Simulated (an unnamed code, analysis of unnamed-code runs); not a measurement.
# Spin states of V_Na in NaF (Fm-3m)

Aim: which arrangement of moments on the neighbours of V_Na in NaF (Fm-3m) lies lowest at charge 0? Model: a cell of 54 host atoms with 1 Na taken out, one relaxed structure.

Program: the unnamed code. Level of theory: plane-wave PAW DFT, PBEsol; single point of a defect supercell from a chosen pattern of moments, total moment held; PAW set soft_1. Results are calculated unless marked as measured.

## Step 1: Set-up

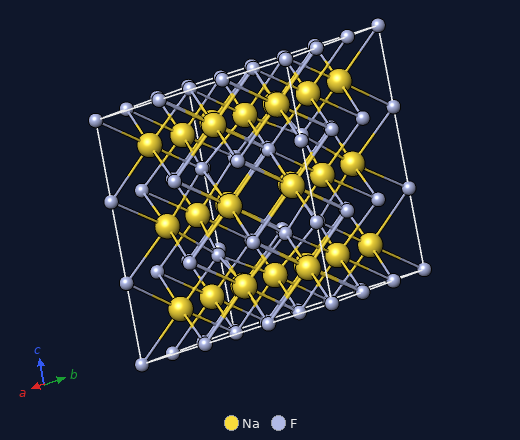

The starting structure, seen slightly off an axis (sodium yellow, fluorine light blue). Bonds to atoms that aren't drawn are left out. Some periodic images of atoms are drawn too.

The cell holds 53 atoms: 26 Na and 27 F. Cell: a = 9.817 Å, b = 9.817 Å, c = 9.817 Å, α = 60.0°, β = 60.0°, γ = 60.0°. It derives from NaF (space group Fm-3m). Nearest the centre at fractional (0.667, 0.667, 0.333): F28 at 2.46 Å, F34 at 2.46 Å, F46 at 2.46 Å, F32 at 2.46 Å, F44 at 2.46 Å, F50 at 2.47 Å, Na35 at 3.22 Å, Na47 at 3.22 Å.

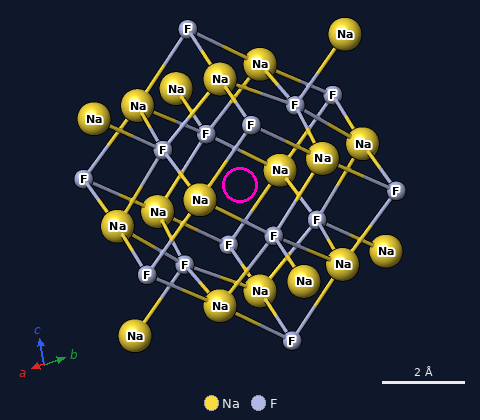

The atoms within 5 Å of the centre. A ring marks the centre wherever it is empty.

The cell's shortest repeat is 9.8 Å.

## Step 2: The first start

Dangling bonds can carry their moments parallel or opposed, and an SCF tends to stay where it starts, so several patterns are tried without symmetry.

Starting moments of +1, −1 or 0 μB sit on F28, F34, F46 and F32; their sum is held.

signs.q0_M1.pbesol.0/input.yaml

```yaml
crystal:
  lattice:
    - [0.0, 6.94172331, 6.94172331]
    - [6.94172331, 0.0, 6.94172331]
    - [6.94172331, 6.94172331, 0.0]
  atoms:
    - { symbol: Na, position: [0.00286238224, 0.00279139522, -0.00296011152] }
    - { symbol: F, position: [0.16707702091, 0.16693119391, 0.16621553194] }
    - { symbol: Na, position: [0.00035571547, 0.00026294635, 0.33295176229] }
    - { symbol: F, position: [0.16705804653, 0.16696131466, 0.49954257082] }
    - { symbol: Na, position: [0.00040354779, 0.00023575626, 0.66619607712] }
    - { symbol: F, position: [0.16708210448, 0.16696487376, 0.83287454914] }
    - { symbol: Na, position: [0.00288633073, 0.33115071613, -0.00296710068] }
    - { symbol: F, position: [0.16736363236, 0.50020509219, 0.16611668834] }
    - { symbol: Na, position: [-0.00494654397, 0.33896140423, 0.33283942077] }
    - { symbol: F, position: [0.16705776878, 0.50026984889, 0.4995506862] }
    - { symbol: Na, position: [0.00286141672, 0.33110844042, 0.66873703918] }
    - { symbol: F, position: [0.16711737119, 0.50031974127, 0.83282489859] }
    - { symbol: Na, position: [-0.00497721827, 0.66697010023, 0.00492161768] }
    - { symbol: F, position: [0.16705339639, 0.83360498793, 0.16621695991] }
    - { symbol: Na, position: [-0.00500929964, 0.66696246993, 0.3328581964] }
    - { symbol: F, position: [0.16676015006, 0.83372112469, 0.49963857532] }
    - { symbol: Na, position: [0.00039984234, 0.66700110434, 0.66618238259] }
    - { symbol: F, position: [0.16705958972, 0.83362518586, 0.83289577192] }
    - { symbol: Na, position: [0.3312886924, 0.00277245301, -0.00295598037] }
    - { symbol: F, position: [0.50027691561, 0.16726197017, 0.16611093733] }
    - { symbol: Na, position: [0.33918057423, -0.00516439812, 0.33289449682] }
    - { symbol: F, position: [0.50043466332, 0.16696544868, 0.49950167414] }
    - { symbol: Na, position: [0.33131177956, 0.0027429697, 0.66868181265] }
    - { symbol: F, position: [0.50041888998, 0.16695426105, 0.83286231137] }
    - { symbol: Na, position: [0.33373487184, 0.33365410047, -0.00042968365] }
    - { symbol: F, position: [0.50031403164, 0.50015599018, 0.16610614472] }
    - { symbol: Na, position: [0.33376974191, 0.33362751949, 0.33281587304] }
    - { symbol: F, position: [0.4897751851, 0.4896987245, 0.51013487329], spin: 1.0 }
    - { symbol: Na, position: [0.33133986954, 0.33109405264, 0.66866115408] }
    - { symbol: F, position: [0.50029709672, 0.50016734356, 0.83318780114] }
    - { symbol: Na, position: [0.33378187649, 0.66686654666, -0.00044907569] }
    - { symbol: F, position: [0.4897990938, 0.84421778315, 0.15558999546], spin: 0.0 }
    - { symbol: Na, position: [0.33911259537, 0.66693126364, 0.33287411783] }
    - { symbol: F, position: [0.48976986948, 0.84424091874, 0.51019757271], spin: 0.0 }
    - { symbol: Na, position: [0.33914517392, 0.66697940287, 0.6608037046] }
    - { symbol: F, position: [0.50043260457, 0.83358882395, 0.83292132146] }
    - { symbol: Na, position: [0.66707052676, -0.00503411758, 0.00485527078] }
    - { symbol: F, position: [0.83373404214, 0.16694171461, 0.16621572344] }
    - { symbol: Na, position: [0.66701788903, -0.00508296235, 0.33291890736] }
    - { symbol: F, position: [0.83384114373, 0.16664381942, 0.4996494063] }
    - { symbol: Na, position: [0.66715439243, 0.00024811583, 0.66616763759] }
    - { symbol: F, position: [0.83372647831, 0.16695809069, 0.83286436913] }
    - { symbol: Na, position: [0.66699735502, 0.33361363915, -0.00042105312] }
    - { symbol: F, position: [0.84440669573, 0.48966092906, 0.15557420604] }
    - { symbol: Na, position: [0.66708707569, 0.3390145147, 0.33284390028] }
    - { symbol: F, position: [0.84438214243, 0.48964320951, 0.51015110682], spin: 0.0 }
    - { symbol: Na, position: [0.66704991626, 0.33898012369, 0.66083184655] }
    - { symbol: F, position: [0.83373329165, 0.50028602001, 0.83286841521] }
    - { symbol: Na, position: [0.66709980251, 0.66694061712, 0.00494028642] }
    - { symbol: F, position: [0.84432654179, 0.84426562029, 0.15559794697] }
    - { symbol: F, position: [0.83385581649, 0.83368612543, 0.4996423868] }
    - { symbol: Na, position: [0.6670350387, 0.66698105595, 0.66086684906] }
    - { symbol: F, position: [0.83387069742, 0.83369469498, 0.83255839838] }
  host:
    repeats: [3, 3, 3]
    atoms:
      - { symbol: Na, position: [0.0, 0.0, 0.0] }
      - { symbol: F, position: [0.5, 0.5, 0.5] }
  symmetry: { detect: false }
basis:
  ecutwfc: 420
  xc_grid: 2
hamiltonian:
  xc: pbesol
  pseudopotentials: { kind: paw, paw: { folder: soft_1 }, xc_functional: pbe }
kpoints:
  mp_grid: { grid: [1, 1, 1] }
magnetization:
  spin_polarized: true
  initial_magnetization: 1
  spin_locking: { lock_magnetization: hard }
scf:
  occupations: { method: fermi_dirac, width: 0.01 }
  max_iter: 60
  lower_state_search: "off"
output:
  forces: true
```

The run is started by

```bash
dft run input.yaml --threads 4 --pin off --max-ram 7536MiB --backend cpu --events-out ev --progress --plain --runs-dir out
```

Numbers of over 12 decimals in the logs are rounded to 6 here.

Log:

```text
[... repeated set-up lines and file paths are left out, and long positions are rounded to six places ...]
Engine: dft, aarch64-unknown-linux-gnu
Pseudopotentials: kind: paw
Pseudopotential: Na, paw, valence charge 9, recommended cutoff 420 eV (normal), soft_1/Na.paw
Pseudopotential: F, paw, valence charge 7, recommended cutoff 420 eV (normal), soft_1/F.paw
Functional definition: PBEsol
  exchange = pbesol_x
  correlation = pbesol_c
Crystal: 53 atoms, lattice volume = 669.009 Å³
Basis set: ecut = 420 eV, 13107 PW (Γ), exchange–correlation on 144×144×144 points (8 copies of the dense FFT grid, shifted against one another)
Bands: 265, of which v1, the nominal top of the filled ones, is band 212 counted from 1 (211 counted from 0)
Symmetry: 1 space group operations
k-points: 1
Non-local potential: Na, projectors of the file, l = 0: 3, l = 1: 2, l = 2: 1
Non-local potential: F, projectors of the file, l = 0: 2, l = 1: 2, l = 2: 1
PAW form: soft (Blöchl's): semilocal exchange-correlation on the pseudo side does not see the compensation charge
PAW frozen core: Na, regenerated for the run's functional, and the local potential with it (the file was generated under x = pbe(κ = 0.804, μ = 0.219515), c = pbe(β = 0.066725))
PAW frozen core: F, regenerated for the run's functional, and the local potential with it (the file was generated under x = pbe(κ = 0.804, μ = 0.219515), c = pbe(β = 0.066725))
PAW one-centre angular grid: Na, 110 points (default); XC on 64 Gauss nodes
PAW one-centre angular grid: F, 110 points (default); XC on 64 Gauss nodes
Initial density: superposition of atomic densities (chi_scale 0.1, normalization cell, long waves kept (reshape's long-wave potential 0.20 eV rms))
Starting moments: Σ|m| = 1 μB on 1 of 53 sites
Initial wavefunctions: pseudopotential atomic-orbital guess
Functional: x = pbesol(κ = 0.804, μ = 0.123457), c = pbesol(β = 0.046)
SCF iter   1: F=—  HF=-60121.176313 eV  |F-HF|=—  |Δ(HF+E_count)|=         —  Δρ=1.05e-1 (↑1.04e-1 ↓1.05e-1)  dr2=2.10e2  dr2_m=4.32e-1  M=1.000 μB ∫|m|=1.111 μB  β_m=0.30  ethr=3.10e-3  ⟨swp⟩=6.0  Hψ=1967  notcnv=0
preconditioner: auto → Resta (q_TF=auto, 2.528 Å⁻¹)  ε∞=3.1  [insulator: Δε(μ)=0.321 eV  Ē_g=14.652 eV  σ=0.010 eV  W_gap=1.00  n_scr=168 (ndim 8)  ℏωp=21.1 eV  f_vac=0.013  D(μ)=0.00/eV (n_scr^D=0)  ε∞_Penn≈3.1]
spin=Collinear: Resta preconditioning applied to the charge; magnetization (m = ρ↑ − ρ↓) channel mixes plain (no charge-response kernel on spin).
SCF iter   2: F=—  HF=-60064.881972 eV  |F-HF|=—  |Δ(HF+E_count)|=    5.63e1  Δρ=5.19e-2 (↑4.18e-2 ↓5.19e-2)  dr2=4.52e1  dr2_m=1.78e0  M=1.000 μB ∫|m|=1.188 μB  β_m=0.38  ethr=3.10e-3  ⟨swp⟩=3.0  Hψ=1066  notcnv=0  defer=88
SCF iter   3: F=—  HF=-60052.902109 eV  |F-HF|=—  |Δ(HF+E_count)|=    1.20e1  Δρ=3.65e-2 (↑2.15e-2 ↓3.65e-2)  dr2=1.92e1  dr2_m=8.35e-1  M=1.000 μB ∫|m|=1.132 μB  β_m=0.38  ethr=3.10e-3  ⟨swp⟩=3.5  Hψ=964  notcnv=0  defer=88
SCF iter   4: F=—  HF=-60050.330835 eV  |F-HF|=—  |Δ(HF+E_count)|=    2.57e0  Δρ=2.60e-2 (↑1.10e-2 ↓2.60e-2)  dr2=6.77e0  dr2_m=8.53e-1  M=1.000 μB ∫|m|=1.154 μB  β_m=0.47  ethr=3.10e-3  ⟨swp⟩=2.0  Hψ=1000  notcnv=0  defer=88
SCF iter   5: F=—  HF=-60049.663644 eV  |F-HF|=—  |Δ(HF+E_count)|=   6.67e-1  Δρ=3.30e-2 (↑9.49e-3 ↓3.30e-2)  dr2=9.76e0  dr2_m=1.26e0  M=1.000 μB ∫|m|=1.162 μB  β_m=0.39  ethr=1.60e-3  ⟨swp⟩=2.0  Hψ=896  notcnv=0  defer=88
SCF iter   6: F=—  HF=-60048.979659 eV  |F-HF|=—  |Δ(HF+E_count)|=   6.84e-1  Δρ=1.37e-2 (↑3.95e-3 ↓1.37e-2)  dr2=1.37e0  dr2_m=2.85e-1  M=1.000 μB ∫|m|=1.115 μB  β_m=0.50  ethr=1.60e-3  ⟨swp⟩=2.0  Hψ=1000  notcnv=0  defer=88
SCF iter   7: F=—  HF=-60048.991860 eV  |F-HF|=—  |Δ(HF+E_count)|=   1.22e-2  Δρ=1.43e-2 (↑3.72e-3 ↓1.43e-2)  dr2=1.64e0  dr2_m=2.76e-1  M=1.000 μB ∫|m|=1.122 μB  β_m=0.43  ethr=3.25e-4  ⟨swp⟩=3.0  Hψ=643  notcnv=0  defer=88
[...]
SCF iter  25: F=—  HF=-60048.839643 eV  |F-HF|=—  |Δ(HF+E_count)|=   4.46e-6  Δρ=3.48e-5 (↑1.06e-5 ↓3.48e-5)  dr2=9.42e-6  dr2_m=2.12e-6  M=1.000 μB ∫|m|=1.054 μB  β_m=0.22  ethr=7.78e-9  ⟨swp⟩=2.0  Hψ=444  notcnv=0  defer=88
SCF iter  26: F=—  HF=-60048.839645 eV  |F-HF|=—  |Δ(HF+E_count)|=   1.92e-6  Δρ=2.24e-5 (↑6.02e-6 ↓2.24e-5)  dr2=4.28e-6  dr2_m=8.60e-7  M=1.000 μB ∫|m|=1.054 μB  β_m=0.24  ethr=2.23e-9  ⟨swp⟩=2.0  Hψ=444  notcnv=0  defer=88
SCF iter  27: F=—  HF=-60048.839645 eV  |F-HF|=—  |Δ(HF+E_count)|=   6.53e-7  Δρ=3.75e-5 (↑3.62e-6 ↓3.75e-5)  dr2=1.07e-5  dr2_m=2.10e-6  M=1.000 μB ∫|m|=1.054 μB  β_m=0.16  ethr=1.01e-9  ⟨swp⟩=2.0  Hψ=483  notcnv=0  defer=88  recentre
SCF iter  28: F=—  HF=-60048.839645 eV  |F-HF|=—  |Δ(HF+E_count)|=   1.22e-7  Δρ=1.66e-5 (↑3.99e-6 ↓1.66e-5)  dr2=1.70e-6  dr2_m=4.55e-7  M=1.000 μB ∫|m|=1.054 μB  β_m=0.14  ethr=1.01e-9  ⟨swp⟩=1.0  Hψ=442  notcnv=0  defer=88
SCF iter  29: F=—  HF=-60048.839645 eV  |F-HF|=—  |Δ(HF+E_count)|=   6.57e-8  Δρ=5.17e-6 (↑3.25e-6 ↓5.17e-6)  dr2=2.44e-7  dr2_m=3.84e-8  M=1.000 μB ∫|m|=1.054 μB  β_m=0.20  ethr=4.02e-10  ⟨swp⟩=1.0  Hψ=442  notcnv=0  defer=88
SCF iter  30: F=—  HF=-60048.839645 eV  |F-HF|=—  |Δ(HF+E_count)|=   2.44e-8  Δρ=8.17e-6 (↑2.52e-6 ↓8.17e-6)  dr2=5.08e-7  dr2_m=1.08e-7  M=1.000 μB ∫|m|=1.054 μB  β_m=0.19  ethr=5.77e-11  ⟨swp⟩=2.0  Hψ=444  notcnv=0  defer=88
SCF iter  31: F=—  HF=-60048.839645 eV  |F-HF|=—  |Δ(HF+E_count)|=   1.08e-7  Δρ=1.05e-5 (↑1.72e-6 ↓1.05e-5)  dr2=7.50e-7  dr2_m=1.78e-7  M=1.000 μB ∫|m|=1.054 μB  β_m=0.15  ethr=5.77e-11  ⟨swp⟩=2.0  Hψ=583  notcnv=0  defer=88
SCF iter  32: F=—  HF=-60048.839645 eV  |F-HF|=—  |Δ(HF+E_count)|=   1.98e-9  Δρ=5.41e-6 (↑1.32e-6 ↓5.41e-6)  dr2=2.01e-7  dr2_m=5.10e-8  M=1.000 μB ∫|m|=1.054 μB  β_m=0.13  ethr=5.77e-11  ⟨swp⟩=2.0  Hψ=484  notcnv=0  defer=88
SCF iter  33: F=-60048.839645 eV  HF=-60048.839645 eV  |F-HF|=6.18e-9  |Δ(HF+E_count)|=   2.66e-9  Δρ=1.56e-6 (↑8.85e-7 ↓1.56e-6)  dr2=1.93e-8  dr2_m=3.77e-9  M=1.000 μB ∫|m|=1.054 μB  ethr=2.36e-11  ⟨swp⟩=1.0  Hψ=980  notcnv=0
SCF 1 converged in 33 iterations: F = -60048.839645 eV  dr2 = 1.93e-8
[...]
SCF converged after 33 iterations
Stability checked in part: among states of this total moment the steps that led to this state did not find it unstable. No probe was made; neither looks for a lower state of another moment (fixed_total_moment; see scf.lower_state_search)
Magnetization: 1.0000 μB (212.0000 up, 211.0000 down)
Absolute magnetization: 1.0538 μB (∫|ρ↑−ρ↓|, with the PAW one-centre terms)
Spin contamination: 0.0004 ħ² per cell (⟨S²⟩ above its minimum at these occupations)
Per-site moments (μB) at R_I (Å): [(7.589961727930483e-5, 0.907894), (0.027343, 0.954584), (-0.000117576, 0.953752), [... 50 left out ...]
Free energy (F): -60048.839645 eV
Harris-Foulkes:  -60048.839645 eV  (|F-HF|=6.18e-9)
Internal energy: -60048.816542 eV  (E = F + TS)
E sigma→0 (E₀):  -60048.828094 eV
Entropy (-TS):   -0.023103 eV (-0.436 meV/atom)
Fermi energy:    0.643597 (↑ 3.730853, ↓ 0.643597) eV
--- Per-component energies (eV) ---
  E_band       = -6231.996422
  E_kinetic    = 8306.839473
  E_local      = -49658.213432  (includes V_loc(G=0)·N_el)
  E_nonlocal   = 9614.806164
  E_hartree    = 16947.609516
  E_xc         = -3021.378737
  E_vxc        = -3902.033606  (∫ρ·V_xc dr)
  E_paw        = -12713.064639  (= ΣΔE_a)
  E_vpaw       = -4488.645342  (= ΣTr[D̂ρ^β])
  E_aug_tail   = 0.020123  (compensation charges beyond the density's cutoff)
  E_ewald      = -29528.003001
  E_core_change = 2.567991  (= ΣΔE_core)
  E_smearing   = -0.023103  (= −TS)
  E_closure    = 0.000000  (closes the sum)
  Σ components = -60048.839645   (vs F -60048.839645, Δ=0.00e0)
--- Forces (eV/Å), atoms counted from 1 ---
  atom   1  Na     0.00005173     0.00120410    -0.00103609
  atom   2  F     -0.00030473    -0.00038923     0.00031149
  [... 25 atoms left out ...]
  atom  28  F     -0.00051954     0.00052833     0.00048619
  [... 3 atoms left out ...]
  atom  32  F      0.00009414     0.00039424     0.00037796
  atom  33  Na     0.00032484     0.00001373     0.00063565
  atom  34  F     -0.00087876     0.00025498     0.00032871
  atom  35  Na    -0.00079724    -0.00013063    -0.00058192
  [... 8 atoms left out ...]
  atom  44  F      0.00008096    -0.00054323    -0.00055767
  atom  45  Na     0.00076818     0.00039112     0.00042778
  atom  46  F      0.00077787    -0.00086272    -0.00072350
  atom  47  Na     0.00022404    -0.00039145     0.00177446
  [... 2 atoms left out ...]
  atom  50  F     -0.00016506    -0.00072796    -0.00032515
  [... 3 atoms left out ...]
  max |Σ_I F_I| component: 3.39e-5 eV/Å
```

It took 25 s on 4 threads of Arm Neoverse V1, shared host; peak memory 1.2 GiB; 94 s of CPU time.

## Step 3: All starts

The runs differ in the starting moments and the total held.

```tsv
functional	start	total (μB)	E = F + TS over the lowest (eV)	F28	F34	F46	F32	∫|m| (μB)
PBEsol	1 0 0 0	1	0.000	0.09	0.09	0.09	0.09	1.05
PBEsol	-1 1 1 0	1	0.000	0.09	0.09	0.09	0.09	1.05
PBEsol	0 0 0 1	1	0.000	0.09	0.09	0.09	0.09	1.05
PBEsol	1 -1 0 1	1	0.000	0.09	0.09	0.09	0.09	1.05
PBEsol	0 1 1 1	3	6.266	0.13	0.13	0.13	0.13	3.00
PBEsol	1 1 1 0	3	6.266	0.13	0.13	0.13	0.13	3.00
```

## Step 4: Summary of results

| Property | Result |
| --- | --- |
| lowest total moment (PBEsol) | 1 μB |
| next total moment (PBEsol) | 3 μB, 6.266 eV higher |

In words: Under PBEsol the 6 starts end in 2 distinct energies; a total of 1 μB lies lowest, 6.266 eV under 3 μB. In the lowest state the spheres of these neighbours hold 0.36 of the 1 μB, so most of the spin lies outside them or farther off. All runs stand on the structure relaxed at a total moment of 1 μB, which favours that state; relaxing each could change the order of states within some tenths of an eV. The smearing term reaches 23 meV, since levels at the Fermi energy are partly filled, so differences of that size aren't settled. Keep in mind: sampling at the zone centre alone can move energies of charged and open-shell states by tenths of an eV or more in cells of this size; PBEsol makes the gap too small and tends to spread out bound carriers.

[Logs are printed without paths, hosts, clocks, repeated set-up lines and the standing remarks that a program may print on its own settings, such as how far it seeks lower states.]

[Hosts, paths, dates, database ids (printed as entryN), source tags and the programs' standing remarks are cut or masked in the printed files.]

[For some hosts the program warned that the k-mesh of the response run may be too coarse for force constants and the static dielectric constant; such warnings are not shown here.]
